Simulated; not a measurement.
**C₄H₁₂ClGaN₂: single points with varied inputs**

How do the results and run time of C₄H₁₂ClGaN₂ respond when the settings are drawn wide?

Method: the settings change from run to run; program: unnamed code, Gaussian basis.

## 1. The relaxed structure

The geometry comes from an earlier relaxation with PBE0-D4 in a triple-zeta def2 set; it is a stationary point, not always the lowest conformer.

SMILES `C[N](C)[Ga]([Cl])[N](C)C`, 20 atoms, charge 0, spin multiplicity 1.

Atoms are counted from 1 here; the program's logs count them from 0.

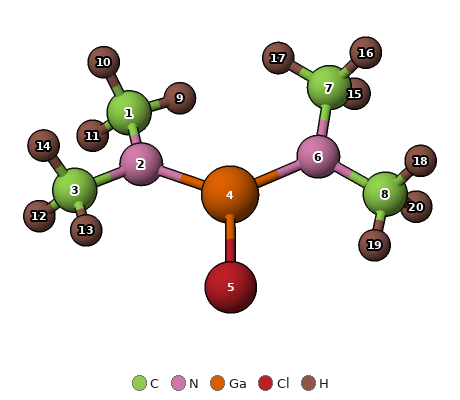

The structure; carbon green, nitrogen pink, gallium orange, chlorine red, hydrogen brown; atoms are numbered from 1 in the order of the file.

Coordinates:

```
atom    x (Å)    y (Å)    z (Å)
  C1   0.3784  -1.9471   1.0870
  N2   0.6704  -1.4676  -0.2385
  C3   1.4782  -2.3811  -1.0065
 Ga4   0.1004   0.1142  -0.9095
 Cl5   0.3444   0.3786  -3.0311
  N6  -0.6490   1.5017  -0.0203
  C7  -0.6742   1.6375   1.4126
  C8  -1.2899   2.5960  -0.7046
  H9  -0.3149  -1.2850   1.6080
 H10   1.2859  -2.0384   1.7025
 H11  -0.0889  -2.9419   1.0498
 H12   0.9899  -3.3620  -1.0984
 H13   1.6490  -1.9980  -2.0136
 H14   2.4585  -2.5463  -0.5359
 H15  -1.6985   1.6019   1.8130
 H16  -0.2385   2.5983   1.7230
 H17  -0.0966   0.8499   1.8991
 H18  -0.8211   3.5560  -0.4445
 H19  -1.2205   2.4733  -1.7864
 H20  -2.3548   2.6694  -0.4395
```

## 2. BLYP/cc-pVDZ

Set apart from the defaults: charge -1, multiplicity 2, finite nuclei.

File in.yaml:

```yaml
crystal:
  periodic: [false, false, false]
  atoms:
    - {symbol: C, position_ang: [0.378356, -1.947126, 1.087005]}
    - {symbol: N, position_ang: [0.670449, -1.467611, -0.238517]}
    - {symbol: C, position_ang: [1.478229, -2.381093, -1.006529]}
    - {symbol: Ga, position_ang: [0.100393, 0.114226, -0.909484]}
    - {symbol: Cl, position_ang: [0.344368, 0.378603, -3.031126]}
    - {symbol: N, position_ang: [-0.649031, 1.501673, -0.020254]}
    - {symbol: C, position_ang: [-0.674154, 1.637471, 1.412641]}
    - {symbol: C, position_ang: [-1.289938, 2.596047, -0.704642]}
    - {symbol: H, position_ang: [-0.314860, -1.284993, 1.608019]}
    - {symbol: H, position_ang: [1.285942, -2.038369, 1.702536]}
    - {symbol: H, position_ang: [-0.088942, -2.941903, 1.049847]}
    - {symbol: H, position_ang: [0.989919, -3.361969, -1.098371]}
    - {symbol: H, position_ang: [1.649037, -1.998010, -2.013601]}
    - {symbol: H, position_ang: [2.458489, -2.546300, -0.535891]}
    - {symbol: H, position_ang: [-1.698539, 1.601921, 1.812995]}
    - {symbol: H, position_ang: [-0.238471, 2.598298, 1.722990]}
    - {symbol: H, position_ang: [-0.096611, 0.849933, 1.899106]}
    - {symbol: H, position_ang: [-0.821125, 3.556021, -0.444527]}
    - {symbol: H, position_ang: [-1.220474, 2.473279, -1.786411]}
    - {symbol: H, position_ang: [-2.354838, 2.669401, -0.439484]}
basis:
  gaussian: {orbitals: cc-pVDZ, nuclear_model: gaussian}
total_charge: -1
magnetization: {spin_polarized: true, initial_magnetization: 1}
hamiltonian: {xc: {name: BLYP}}
```

The run is started by

```sh
$ dft run in.yaml --threads 4 --pin off --events-out ev --progress --plain --max-ram 46080MiB --backend cpu
```

Log:

```text
Functional definition: BLYP
  name "BLYP"
  cite "Becke, Phys. Rev. A 38, 3098 (1988) doi:10.1103/PhysRevA.38.3098"
  cite "Lee, Yang & Parr, Phys. Rev. B 37, 785 (1988) doi:10.1103/PhysRevB.37.785"
  parameter beta = 0.0042
  parameter a = 0.04918
  parameter b = 0.132
  parameter c = 0.2533
  parameter d = 0.349
  exchange = b88_x(beta = beta)
  correlation = lyp_c(a = a, b = b, c = c, d = d)
2454 factors; their error is unknown
mean field evaluation 1: about -72204.7173 eV, gradient 5.7e1 eV
mean field evaluation 2: about -72143.4643 eV, gradient 1.2e2 eV
mean field evaluation 4: about -72221.0266 eV, gradient 8.7e0 eV
mean field evaluation 8: about -72221.3606 eV, gradient 4.0e-1 eV
mean field evaluation 16: about -72221.2772 eV, gradient 7.6e-4 eV
mean field evaluation 32: about -72221.1203 eV, gradient 5.9e-1 eV
mean field -72221.27721963 eV, -2654.0829844813 hartree, gradient 1.7e-5 eV, S^2 0.751635; 6 other end points of the search recorded, 0 dependent functions left out
reference -72221.27766808 eV, -2654.0830009618 hartree; 50, 49 occupied and 139, 140 virtual orbitals, 2454 factors
Total energy: -72221.27766808 eV, -2654.0830009618 hartree
```

Wall time 17 s (4 threads of AMD EPYC 7R13, shared host).

⟨S²⟩ 0.752.

## 3. r2SCAN/aug-cc-pVDZ

Set apart from the defaults: density fitting with def2-universal-jkfit, relativity set to none.

Edit in.yaml of step 2 so:

```diff
@@ -24,5 +24,4 @@
 basis:
-  gaussian: {orbitals: cc-pVDZ, nuclear_model: gaussian}
-total_charge: -1
-magnetization: {spin_polarized: true, initial_magnetization: 1}
-hamiltonian: {xc: {name: BLYP}}
+  gaussian: {orbitals: aug-cc-pVDZ, fitting: {mean_field: def2-universal-jkfit}}
+hamiltonian: {xc: {name: r2SCAN}, pseudopotentials: {relativity: none}}
+output: {forces: true}
```

The run is started by

```sh
$ dft run in.yaml --threads 4 --pin off --events-out ev --progress --plain --max-ram 46080MiB --backend cuda --devices 0, --max-vram 37GiB
```

Log:

```text
Functional definition: r2SCAN
  name "r2SCAN"
  cite "Furness, Kaplan, Ning, Perdew & Sun, J. Phys. Chem. Lett. 11, 8208 (2020) doi:10.1021/acs.jpclett.0c02405"
  cite "Furness, Kaplan, Ning, Perdew & Sun, J. Phys. Chem. Lett. 11, 9248 (2020) doi:10.1021/acs.jpclett.0c03077"
  parent r2scan
  parameter k0 = 0.174
  parameter k1 = 0.065
  parameter a1 = 4.9479
  exchange = r2scan_x(k0 = k0, k1 = k1, a1 = a1)
  correlation = r2scan_c
1064 factors; integrals over basis functions are off by at most 2.4e-1 eV
mean field evaluation 1: about -72192.8557 eV, gradient 1.1e2 eV
mean field evaluation 2: about -72072.7163 eV, gradient 2.2e2 eV
mean field evaluation 4: about -72220.3033 eV, gradient 1.6e1 eV
mean field evaluation 8: about -72220.9477 eV, gradient 4.0e-1 eV
mean field evaluation 16: about -72220.9481 eV, gradient 6.7e-5 eV
mean field -72220.94809445 eV, -2654.0708893543 hartree, gradient 1.7e-5 eV, S^2 0.000000; 0 other end points of the search recorded, 0 dependent functions left out
the calculation of the forces begins
reference -72220.94814285 eV, -2654.0708911330 hartree; 49, 49 occupied and 260, 260 virtual orbitals, 1064 factors
Total energy: -72220.94814285 eV, -2654.0708911330 hartree
Atom 0 at     0.378356    -1.947126     1.087005 Å, force    -0.037317    -0.014689     0.132448 eV/Å
Atom 1 at     0.670449    -1.467611    -0.238517 Å, force    -0.051112     0.121720    -0.076944 eV/Å
Atom 2 at     1.478229    -2.381093    -1.006529 Å, force     0.079964    -0.060794    -0.098153 eV/Å
Atom 3 at     0.100393     0.114226    -0.909484 Å, force    -0.007509    -0.008128     0.065368 eV/Å
Atom 4 at     0.344368     0.378603    -3.031126 Å, force     0.026965     0.029220    -0.234560 eV/Å
Atom 5 at    -0.649031     1.501673    -0.020254 Å, force     0.070471    -0.100793    -0.090756 eV/Å
Atom 6 at    -0.674154     1.637471     1.412641 Å, force     0.006344    -0.018872     0.136891 eV/Å
Atom 7 at    -1.289938     2.596047    -0.704642 Å, force    -0.057648     0.084912    -0.095798 eV/Å
Atom 8 at    -0.314860    -1.284993     1.608019 Å, force    -0.141904     0.138291     0.085406 eV/Å
Atom 9 at     1.285942    -2.038369     1.702536 Å, force     0.197547    -0.022266     0.125945 eV/Å
Atom 10 at    -0.088942    -2.941903     1.049847 Å, force    -0.095404    -0.209732    -0.013106 eV/Å
Atom 11 at     0.989919    -3.361969    -1.098371 Å, force    -0.111201    -0.207887    -0.009264 eV/Å
Atom 12 at     1.649037    -1.998010    -2.013601 Å, force     0.029464     0.082044    -0.186693 eV/Å
Atom 13 at     2.458489    -2.546300    -0.535891 Å, force     0.207522    -0.036325     0.110204 eV/Å
Atom 14 at    -1.698539     1.601921     1.812995 Å, force    -0.221328    -0.003455     0.080176 eV/Å
Atom 15 at    -0.238471     2.598298     1.722990 Å, force     0.090026     0.203970     0.059762 eV/Å
Atom 16 at    -0.096611     0.849933     1.899106 Å, force     0.123078    -0.158804     0.078876 eV/Å
Atom 17 at    -0.821125     3.556021    -0.444527 Å, force     0.104606     0.200798     0.066480 eV/Å
Atom 18 at    -1.220474     2.473279    -1.786411 Å, force     0.015322    -0.033511    -0.202736 eV/Å
Atom 19 at    -2.354838     2.669401    -0.439484 Å, force    -0.227884     0.014302     0.066457 eV/Å
Dipole moment:    -0.061599    -0.066739     0.535505 e Å
```

It took 3.7 s on 1 × H100 (card shared with other runs) with 4 threads of AMD EPYC 7R13, shared host.

Largest force 0.238 eV/Å, dipole 2.61 D.

## 4. revPBE0/6-31G

Options: multiplicity 3.

Edit in.yaml of step 3 so:

```diff
@@ -24,4 +24,5 @@
 basis:
-  gaussian: {orbitals: aug-cc-pVDZ, fitting: {mean_field: def2-universal-jkfit}}
-hamiltonian: {xc: {name: r2SCAN}, pseudopotentials: {relativity: none}}
+  gaussian: {orbitals: 6-31G}
+magnetization: {spin_polarized: true, initial_magnetization: 2}
+hamiltonian: {xc: {name: revPBE0}}
 output: {forces: true}
```

The run is started by

```sh
$ dft run in.yaml --threads 4 --pin off --events-out ev --progress --plain --max-ram 46080MiB --backend cpu
```

Log:

```text
Functional definition: revPBE0
  name "revPBE0"
  cite "Zhang & Yang, Phys. Rev. Lett. 80, 890 (1998) doi:10.1103/PhysRevLett.80.890"
  cite "Adamo & Barone, J. Chem. Phys. 110, 6158 (1999) doi:10.1063/1.478522"
  cite "Perdew, Burke & Ernzerhof, Phys. Rev. Lett. 77, 3865 (1996) doi:10.1103/PhysRevLett.77.3865"
  parameter a = 0.25
  parameter kappa = 1.245
  parameter beta = 0.06672455060314922
  exchange = (1 - a)*pbe_x(kappa = kappa, mu = beta*pi^2/3) + a*exact_x
  correlation = pbe_c(beta = beta)
1555 factors; integrals over basis functions are off by at most 1.9e-4 eV
mean field evaluation 1: about -72192.6182 eV, gradient 4.3e1 eV
mean field evaluation 2: about -72187.0281 eV, gradient 5.5e1 eV
mean field evaluation 4: about -72201.0631 eV, gradient 5.3e0 eV
mean field evaluation 8: about -72201.5748 eV, gradient 8.7e-1 eV
mean field evaluation 16: about -72201.5797 eV, gradient 9.1e-3 eV
mean field evaluation 32: about -72201.5797 eV, gradient 3.6e-5 eV
mean field -72201.57973961 eV, -2653.3591154421 hartree, gradient 1.4e-5 eV, S^2 2.017738; 5 other end points of the search recorded, 0 dependent functions left out
the calculation of the forces begins
reference -72201.57978620 eV, -2653.3591171543 hartree; 50, 48 occupied and 70, 72 virtual orbitals, 1555 factors
Total energy: -72201.57978620 eV, -2653.3591171543 hartree
Atom 0 at     0.378356    -1.947126     1.087005 Å, force    -0.225980    -0.364057     0.687649 eV/Å
Atom 1 at     0.670449    -1.467611    -0.238517 Å, force     0.940602    -2.218785     1.134205 eV/Å
Atom 2 at     1.478229    -2.381093    -1.006529 Å, force     0.357516    -0.480976    -0.536922 eV/Å
Atom 3 at     0.100393     0.114226    -0.909484 Å, force     0.028360     0.031288    -0.255185 eV/Å
Atom 4 at     0.344368     0.378603    -3.031126 Å, force     0.298065     0.322794    -2.589613 eV/Å
Atom 5 at    -0.649031     1.501673    -0.020254 Å, force    -1.231334     1.903524     1.398179 eV/Å
Atom 6 at    -0.674154     1.637471     1.412641 Å, force     0.056550     0.180398     0.787915 eV/Å
Atom 7 at    -1.289938     2.596047    -0.704642 Å, force    -0.241549     0.606492    -0.470347 eV/Å
Atom 8 at    -0.314860    -1.284993     1.608019 Å, force    -0.072387     0.126506    -0.049315 eV/Å
Atom 9 at     1.285942    -2.038369     1.702536 Å, force     0.066919    -0.012524    -0.075630 eV/Å
Atom 10 at    -0.088942    -2.941903     1.049847 Å, force     0.028952    -0.025775    -0.009868 eV/Å
Atom 11 at     0.989919    -3.361969    -1.098371 Å, force    -0.004570    -0.024571     0.049407 eV/Å
Atom 12 at     1.649037    -1.998010    -2.013601 Å, force    -0.022483     0.122346    -0.050972 eV/Å
Atom 13 at     2.458489    -2.546300    -0.535891 Å, force    -0.018230     0.006726     0.077651 eV/Å
Atom 14 at    -1.698539     1.601921     1.812995 Å, force    -0.048725     0.032282    -0.083382 eV/Å
Atom 15 at    -0.238471     2.598298     1.722990 Å, force    -0.026727     0.028244    -0.009453 eV/Å
Atom 16 at    -0.096611     0.849933     1.899106 Å, force     0.085060    -0.112848    -0.060992 eV/Å
Atom 17 at    -0.821125     3.556021    -0.444527 Å, force    -0.007301     0.011806     0.053617 eV/Å
Atom 18 at    -1.220474     2.473279    -1.786411 Å, force     0.036668    -0.106961    -0.072742 eV/Å
Atom 19 at    -2.354838     2.669401    -0.439484 Å, force     0.000594    -0.025912     0.075797 eV/Å
Dipole moment:    -0.139725    -0.151466     1.216293 e Å
```

It took 30 s on 4 threads of AMD EPYC 7R13, shared host.

Largest force 2.664 eV/Å, dipole 5.93 D, ⟨S²⟩ 2.018.

## 5. B97M-V/aug-pcseg-2

This run has density fitting with def2-universal-jkfit, a grid of angular degree 11, a point charge of 1.00 e beside it, relativity set to scalar.

Edit in.yaml of step 4 so:

```diff
@@ -24,5 +24,3 @@
 basis:
-  gaussian: {orbitals: 6-31G}
-magnetization: {spin_polarized: true, initial_magnetization: 2}
-hamiltonian: {xc: {name: revPBE0}}
-output: {forces: true}
+  gaussian: {orbitals: aug-pcseg-2, fitting: {mean_field: def2-universal-jkfit}, final_grid: {core_spheres: 5, valence_spheres: 4, degree: 11}, point_charges: [{charge: 1.00, position_ang: [6.630, 0.715, 0.469]}]}
+hamiltonian: {xc: {name: B97M-V}, pseudopotentials: {relativity: scalar}}
```

The run is started by

```sh
$ dft run in.yaml --threads 4 --pin off --events-out ev --progress --plain --max-ram 46080MiB --backend cuda --devices 0, --max-vram 37GiB
```

Log:

```text
Functional definition: B97M-V
  name "B97M-V"
  cite "Mardirossian & Head-Gordon, J. Chem. Phys. 142, 074111 (2015) doi:10.1063/1.4907719"
  cite "Becke, J. Chem. Phys. 107, 8554 (1997) doi:10.1063/1.475007"
  cite "Vydrov & Van Voorhis, J. Chem. Phys. 133, 244103 (2010) doi:10.1063/1.3521275"
  # Of w^i u^j: cxij and so on, Table III.
  parameter cx00 = 1.000
  parameter cx01 = 1.308
  parameter cx02 = 1.901
  parameter cx10 = 0.416
  parameter cx11 = 3.070
  parameter css00 = 1.000
  parameter css02 = -1.855
  parameter css10 = -5.668
  parameter css32 = -20.497
  parameter css42 = -20.364
  parameter cos00 = 1.000
  parameter cos01 = 1.573
  parameter cos03 = -6.298
  parameter cos10 = 2.535
  parameter cos32 = -6.427
  parameter b = 6.0
  parameter c = 0.01
  gx(w, u) = cx00 + cx01*u + cx02*u^2 + (cx10 + cx11*u)*w
  gss(w, u) = css00 + css02*u^2 + css10*w + (css32*w^3 + css42*w^4)*u^2
  gos(w, u) = cos00 + cos01*u + cos03*u^3 + cos10*w + cos32*w^3*u^2
  exchange = spin_sum(e_x_unif_s*gx(b97_w, b97_u_x))
  correlation = spin_sum(e_c_pw_mod_same_spin*gss(b97_w, b97_u_same))
      + integral(e_c_pw_mod_opposite_spin*gos(b97_w_opposite, b97_u_opposite)) + vv10(b, c)
1064 factors; integrals over basis functions are off by at most 1.0e0 eV
mean field evaluation 1: about -72638.8966 eV, gradient 1.1e2 eV
mean field evaluation 2: about -72521.7364 eV, gradient 2.2e2 eV
mean field evaluation 4: about -72665.3806 eV, gradient 1.8e1 eV
mean field evaluation 8: about -72666.0540 eV, gradient 3.8e-1 eV
mean field evaluation 16: about -72666.1786 eV, gradient 7.9e-4 eV
mean field -72666.17862234 eV, -2670.4328094660 hartree, gradient 4.1e-5 eV, S^2 0.000000; 0 other end points of the search recorded, 0 dependent functions left out
reference -72666.17879692 eV, -2670.4328158816 hartree; 49, 49 occupied and 612, 612 virtual orbitals, 1064 factors
Total energy: -72666.17879692 eV, -2670.4328158816 hartree
Relativity: scalar
```

Run time: 7.5 s. Hardware: 1 × H100 (card shared with other runs) with 4 threads of AMD EPYC 7R13, shared host; peak host memory 1.1 GiB.

## 6. PBE/6-31G

Set apart from the defaults: charge -1, multiplicity 2, the search for lower states set to full.

Edit in.yaml of step 5 so:

```diff
@@ -24,3 +24,7 @@
 basis:
-  gaussian: {orbitals: aug-pcseg-2, fitting: {mean_field: def2-universal-jkfit}, final_grid: {core_spheres: 5, valence_spheres: 4, degree: 11}, point_charges: [{charge: 1.00, position_ang: [6.630, 0.715, 0.469]}]}
-hamiltonian: {xc: {name: B97M-V}, pseudopotentials: {relativity: scalar}}
+  gaussian: {orbitals: 6-31G}
+total_charge: -1
+magnetization: {spin_polarized: true, initial_magnetization: 1}
+hamiltonian: {xc: {name: PBE}}
+scf: {lower_state_search: full}
+output: {forces: true}
```

The run is started by

```sh
$ dft run in.yaml --threads 4 --pin off --events-out ev --progress --plain --max-ram 46080MiB --backend cpu
```

Log:

```text
Functional definition: PBE
  name "PBE"
  cite "Perdew, Burke & Ernzerhof, Phys. Rev. Lett. 77, 3865 (1996) doi:10.1103/PhysRevLett.77.3865"
  parent pbe
  parameter kappa = 0.804
  parameter beta = 0.06672455060314922
  exchange = pbe_x(kappa = kappa, mu = beta*pi^2/3)
  correlation = pbe_c(beta = beta)
1555 factors; integrals over basis functions are off by at most 1.9e-4 eV
mean field evaluation 1: about -72177.7470 eV, gradient 5.3e1 eV
mean field evaluation 2: about -72177.6980 eV, gradient 5.3e1 eV
mean field evaluation 4: about -72187.7948 eV, gradient 2.3e1 eV
mean field evaluation 8: about -72190.5675 eV, gradient 1.3e-1 eV
mean field evaluation 16: about -72190.5659 eV, gradient 4.3e-4 eV
mean field evaluation 32: about -72190.2056 eV, gradient 7.7e-5 eV
mean field evaluation 64: about -72186.1134 eV, gradient 4.5e0 eV
mean field evaluation 96: about -72190.3277 eV, gradient 6.9e0 eV
mean field -72190.56586197 eV, -2652.9543629044 hartree, gradient 3.4e-5 eV, S^2 0.752803; 7 other end points of the search recorded, 0 dependent functions left out
the calculation of the forces begins
reference -72190.56591599 eV, -2652.9543648896 hartree; 50, 49 occupied and 70, 71 virtual orbitals, 1555 factors
Total energy: -72190.56591599 eV, -2652.9543648896 hartree
Atom 0 at     0.378356    -1.947126     1.087005 Å, force     0.125213    -0.233427    -0.042820 eV/Å
Atom 1 at     0.670449    -1.467611    -0.238517 Å, force     0.232561    -0.767250     0.458735 eV/Å
Atom 2 at     1.478229    -2.381093    -1.006529 Å, force     0.023183    -0.080470     0.138164 eV/Å
Atom 3 at     0.100393     0.114226    -0.909484 Å, force    -0.123591    -0.133616     1.070937 eV/Å
Atom 4 at     0.344368     0.378603    -3.031126 Å, force     0.354267     0.383808    -3.079750 eV/Å
Atom 5 at    -0.649031     1.501673    -0.020254 Å, force    -0.350156     0.639577     0.566973 eV/Å
Atom 6 at    -0.674154     1.637471     1.412641 Å, force    -0.118861     0.240309    -0.011932 eV/Å
Atom 7 at    -1.289938     2.596047    -0.704642 Å, force    -0.055633     0.045206     0.144759 eV/Å
Atom 8 at    -0.314860    -1.284993     1.608019 Å, force    -0.334188     0.404915     0.162374 eV/Å
Atom 9 at     1.285942    -2.038369     1.702536 Å, force     0.401034    -0.113138     0.394655 eV/Å
Atom 10 at    -0.088942    -2.941903     1.049847 Å, force    -0.224117    -0.525719     0.096989 eV/Å
Atom 11 at     0.989919    -3.361969    -1.098371 Å, force    -0.161843    -0.541434    -0.070700 eV/Å
Atom 12 at     1.649037    -1.998010    -2.013601 Å, force     0.024821     0.282599    -0.417070 eV/Å
Atom 13 at     2.458489    -2.546300    -0.535891 Å, force     0.514296    -0.178774     0.163647 eV/Å
Atom 14 at    -1.698539     1.601921     1.812995 Å, force    -0.482186     0.025180     0.310364 eV/Å
Atom 15 at    -0.238471     2.598298     1.722990 Å, force     0.181956     0.480192     0.269061 eV/Å
Atom 16 at    -0.096611     0.849933     1.899106 Å, force     0.300675    -0.441367     0.129946 eV/Å
Atom 17 at    -0.821125     3.556021    -0.444527 Å, force     0.158325     0.537780     0.100612 eV/Å
Atom 18 at    -1.220474     2.473279    -1.786411 Å, force     0.076934    -0.172340    -0.467776 eV/Å
Atom 19 at    -2.354838     2.669401    -0.439484 Å, force    -0.542687     0.147968     0.082832 eV/Å
Dipole moment:    -0.087144    -0.094478     0.758458 e Å
```

Run time: 13 s. Hardware: 4 threads of AMD EPYC 7R13, shared host.

Largest force 3.124 eV/Å, ⟨S²⟩ 0.753.

## 7. BLYP/def2-TZVPP

Set apart from the defaults: charge -1, multiplicity 2, a point charge of 0.50 e beside it, D4 dispersion, the search for lower states set to light.

Edit in.yaml of step 6 so:

```diff
@@ -24,7 +24,6 @@
 basis:
-  gaussian: {orbitals: 6-31G}
+  gaussian: {orbitals: def2-TZVPP, point_charges: [{charge: 0.50, position_ang: [5.928, 0.048, -0.373]}]}
 total_charge: -1
 magnetization: {spin_polarized: true, initial_magnetization: 1}
-hamiltonian: {xc: {name: PBE}}
-scf: {lower_state_search: full}
-output: {forces: true}
+hamiltonian: {xc: {name: BLYP}, dispersion: d4}
+scf: {lower_state_search: light}
```

The run is started by

```sh
$ dft run in.yaml --threads 4 --pin off --events-out ev --progress --plain --max-ram 46080MiB --backend cuda --devices 0, --max-vram 37GiB
```

Log:

```text
Functional definition: BLYP
  name "BLYP"
  cite "Becke, Phys. Rev. A 38, 3098 (1988) doi:10.1103/PhysRevA.38.3098"
  cite "Lee, Yang & Parr, Phys. Rev. B 37, 785 (1988) doi:10.1103/PhysRevB.37.785"
  parameter beta = 0.0042
  parameter a = 0.04918
  parameter b = 0.132
  parameter c = 0.2533
  parameter d = 0.349
  exchange = b88_x(beta = beta)
  correlation = lyp_c(a = a, b = b, c = c, d = d)
2400 factors; their error is unknown
mean field evaluation 1: about -72202.2071 eV, gradient 7.7e1 eV
mean field evaluation 2: about -72065.2169 eV, gradient 1.7e2 eV
mean field evaluation 4: about -72226.1584 eV, gradient 2.0e1 eV
mean field evaluation 8: about -72227.7098 eV, gradient 1.3e0 eV
mean field evaluation 16: about -72227.6539 eV, gradient 1.8e-2 eV
mean field evaluation 32: about -72227.6539 eV, gradient 2.9e-5 eV
mean field -72227.65388710 eV, -2654.3173226889 hartree, gradient 2.9e-5 eV, S^2 0.751311; 6 other end points of the search recorded, 0 dependent functions left out
reference -72227.65435683 eV, -2654.3173399509 hartree; 50, 49 occupied and 394, 395 virtual orbitals, 2400 factors
Total energy: -72228.92195834 eV, -2654.3639234471 hartree
```

It took 15 s on 1 × H100 (card shared with other runs) with 4 threads of AMD EPYC 7R13, shared host; peak host memory 1.1 GiB.

⟨S²⟩ 0.751.

(Continued in part 2 of 2.)
